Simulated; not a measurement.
# Free energy of RbBr against volume

RbBr (space group Pm3̄m, No. 221). Phonons at six volumes (LDA) give the vibrational free energy that is added to the static energy. Triangles mark the minima; the curves are shifted so that they don't overlap.

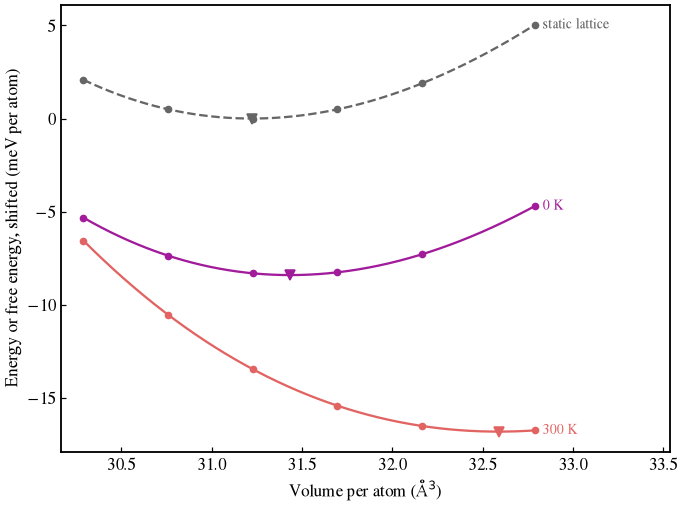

Zero-point vibrations alone move the best volume from 31.22 to 31.44 Å³ per atom, by 0.68 %. At 300 K the minimum lies at 32.59 Å³, 3.7 % above that at 0 K. Where phonons soften on expansion, a larger volume gains entropy, and with temperature that outweighs the elastic cost.

RbBr normally takes another structure (Fm3̄m).

Unless a measurement is named, the values are calculated.

Cost of the run (DFPT phonons, LDA, RbBr, 2 atoms, k-mesh 8×8×8, cutoff 420 eV, q-mesh 4×4×4): 3 min of wall time on 2 threads of Arm Neoverse V2, shared host.
